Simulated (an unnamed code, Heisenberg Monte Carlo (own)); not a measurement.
## MnTlF3: the spin model worked by hand

Given the computed couplings of MnTlF3, work out by hand what they imply, and check the program's own numbers.

Calculated with the unnamed code; LDA with U = 4 eV on Mn d; plane-wave spin-polarised DFT, collinear, default PAW files, exchange couplings from one run's states.

In doubt: couplings from runs with rigid moments are approximate, which bears on exchange couplings and what follows from them.

## Step 1: Starting point

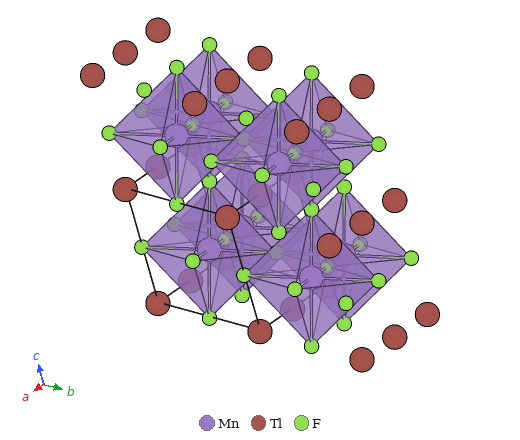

The cell as given, slightly off an axis (manganese light purple, thallium brown, fluorine green). 1×2×2 cells are drawn. Bonds to atoms that aren't drawn are left out. Some periodic images of atoms are drawn too.

## Step 2: Given

Contents of input.yaml:

```yaml
crystal:
  lattice:
    - [5.9905769958, -5.990187503, 0.0]
    - [5.9905769958, 0.0, 0.0]
    - [2.9934303453, -2.9950937515, 4.2336875318]
  atoms:
    - { symbol: Mn, position: [0.755955265, 0.4977693, 0.48808947], spin: 4.2 }
    - { symbol: Mn, position: [0.255955265, 0.4977693, 0.48808947], spin: -4.2 }
    - { symbol: Tl, position: [0.5046616, 0.99551631, 0.9906768] }
    - { symbol: Tl, position: [0.0046616, 0.99551631, 0.9906768] }
    - { symbol: F, position: [0.007066185, 0.49752358, 0.48642039] }
    - { symbol: F, position: [0.507066185, 0.49752358, 0.48642039] }
    - { symbol: F, position: [0.50616307, 0.50078372, 0.98767386] }
    - { symbol: F, position: [0.00616307, 0.50078372, 0.98767386] }
    - { symbol: F, position: [0.506513425, 0.99807634, 0.48642039] }
    - { symbol: F, position: [0.006513425, 0.99807634, 0.48642039] }
magnetization:
  spin_polarized: true
kpoints:
  mp_grid: { grid: [3, 6, 6] }
  band_path:
    path:
      - [0.0, 0.0, 0.0]
      - [-0.7502379901, 0.0, -0.3751189951]
      - [-0.2497620099, 0.0, -0.6248810049]
      - [0.0, 0.0, -0.5]
      - [0.0, 0.0, 0.0]
      - [-0.5, -0.5, -0.5]
      - [-0.9998447627, -0.5, -0.7499223814]
    npoints: 11
hamiltonian:
  xc: lda
  hubbard:
    sites: [{ species: Mn, l: d, u_eff: 4.0, starting_ns: occupation_matrices }]
    projectors: ortho-atomic
scf:
  occupations: { method: fermi_dirac, width: 0.05 }
  lower_state_search: "off"
output:
  write_bands: true
  eigenstates:
    nscf_kmesh: { grid: [4, 8, 8] }
    top_band: c98
    exchange_couplings: { magnetic: [{ species: Mn }] }
checkpoint:
  read: ground.run
```

The run is started by

```sh
> dft run input.yaml --threads 4 --pin off --max-ram 8192MiB --backend cpu --events-out ev --progress --plain --runs-dir out
```

Numbers of over 12 decimals in the logs are rounded to 6 here.

Output:

```text
[...]
k-point 1 ↑: bands = [... 45 lower, 4.2096, 4.2362, 5.6262, 5.6466, 11.2665, 11.2672, 11.4078, 11.4824, ... 11 higher]
  k-point 2 ↑: bands = [... 45 lower, 4.4141, 4.7315, 5.4798, 5.6271, 9.7923, 10.6862, 10.6870, 11.5050, ... 11 higher]
  k-point 33 ↓: bands = [... 45 lower, 4.6617, 4.8888, 5.6075, 5.6912, 10.1038, 10.3172, 11.0595, 11.4181, ... 11 higher]
Occupation matrices written to <dir>
[key lines of the parts left out:]
SCF converged after 13 iterations
Magnetization: 0.0000 μB (49.0000 up, 49.0000 down)
Free energy (F): -34739.836493 eV
Fermi energy:    7.449172 eV
```

The job ended after 14 min (4 threads of Arm Neoverse V2, shared host; peak memory 3 GiB).

This run about the antiferromagnetic state, at constrained moments, gave the couplings below. The convention is E = −Σ J_ij e_i·e_j over ordered pairs of unit vectors, so every pair counts twice and J > 0 favours parallel moments. The Mn atoms that carry the moments see the same couplings, so one of them stands for all; s is +1 for neighbours whose moment is parallel in this state and −1 for opposed ones.

| distance (Å) | neighbours z | s | J (meV) |
| --- | --- | --- | --- |
| 4.23 | 6 | -1 | -2.14 |
| 5.99 | 12 | +1 | -0.0538 |

Shells beyond 5.99 Å are left out: from this cut on the running sum stays, over the next shells, within 2.5 % of the sum out to 10.4 Å, so closeness to the program's value is partly built in; the exercise shows the formula.

## Step 3: The molecular field

In mean field each spin sees h = 2 J₀ m along its own direction, with J₀ = Σ z s J (the 2 comes from counting each pair twice). For classical unit spins m = coth x − 1/x with x = h/k_BT, which is x/3 for small x, so order sets in at k_BT = 2 J₀/3.

| distance (Å) | z × s × J | term (meV) | running J₀ (meV) | 2 J₀/3k_B (K) |
| --- | --- | --- | --- | --- |
| 4.23 | 6 × (-1) × (-2.14) | 12.8 | 12.8 | 99.3 |
| 5.99 | 12 × (+1) × (-0.0538) | -0.646 | 12.2 | 94.3 |

With k_B = 0.08617 meV/K: T = 2 × 12.19 / (3 × 0.08617) = 94.3 K. The program, summing all shells, gives 95.2 K.

## Step 4: A check against total energies

The energy of a collinear order is −Σ z s J a spin, with the signs s of that order. Summed by program over every pair out to 10.4 Å, against the free energies of self-consistent runs at a smearing of 0.05 eV (meV a magnetic atom, above «antiferro q=(1/2,1/2,1/2) +−»; q in fractions of the reciprocal vectors of the smallest cell):

| typed order | from the couplings | self-consistent | largest moment (μB) |
| --- | --- | --- | --- |
| antiferro q=(0,1/2,1/2) +− | 7.88 | 7.80 | 4.21 |
| antiferro q=(0,0,1/2) +− | 16.4 | 16.6 | 4.21 |
| ferro + | 25.9 | 27.0 | 4.22 |

## Step 5: Summary of results

- J₀ from the table: 12.2 meV
- mean-field temperature by hand: 94.3 K
- mean-field temperature of the program: 95.2 K

**Reading.** The table gives J₀ = 12.2 meV and a mean-field temperature of 94.3 K, 0.90 % from the program's value. Summed by distance, the neighbours at 4.23 Å support the order most, with 12.8 meV. The negative terms, 1 of 2, work against the order and lower J₀ by 0.646 meV together. The couplings miss the energies of the other orders by up to 4 %; leaving out the last 1 Å of pairs moves the sums by up to 0.0336 meV. Fluctuations lower the estimate: 61.6 K by Tyablikov, 63.3 K by Monte Carlo (own code), smoothed heat-capacity peak and 69.8 K by its susceptibility peak, against 95.2 K in mean field.

Caveats: In sibling runs with other settings (the kind of rotation and the Hubbard U; 6 of 6 at rigid moments) the mean-field temperature, where this order stays the lowest by its couplings, runs from 71.3 to 309 K. This exercise is set only for crystals whose listed pairs give the program's mean-field value within 4 %, so that agreement is no test of the method. Temperatures are for classical spins of fixed length. The cell is a computed entry of a database, at its computed volume; whether it is the phase that this substance takes at low temperature was not checked, so the results belong to this structure alone. The program's own search for lower states was off in the run that this rests on.

[Logs and program files are shortened in this print: banners, set-up blocks, solver, clock and traceback lines can be left out without a mark of their own.]

[Logs are printed without paths, hosts, clocks, repeated set-up lines and the standing remarks that a program may print on its own settings, such as how far it seeks lower states.]

[Hosts, paths, dates, database ids (printed as entryN), source tags and the programs' standing remarks are cut or masked in the printed files.]

[Where a cell is said to come from a database of computed structures, the database is the Materials Project.]
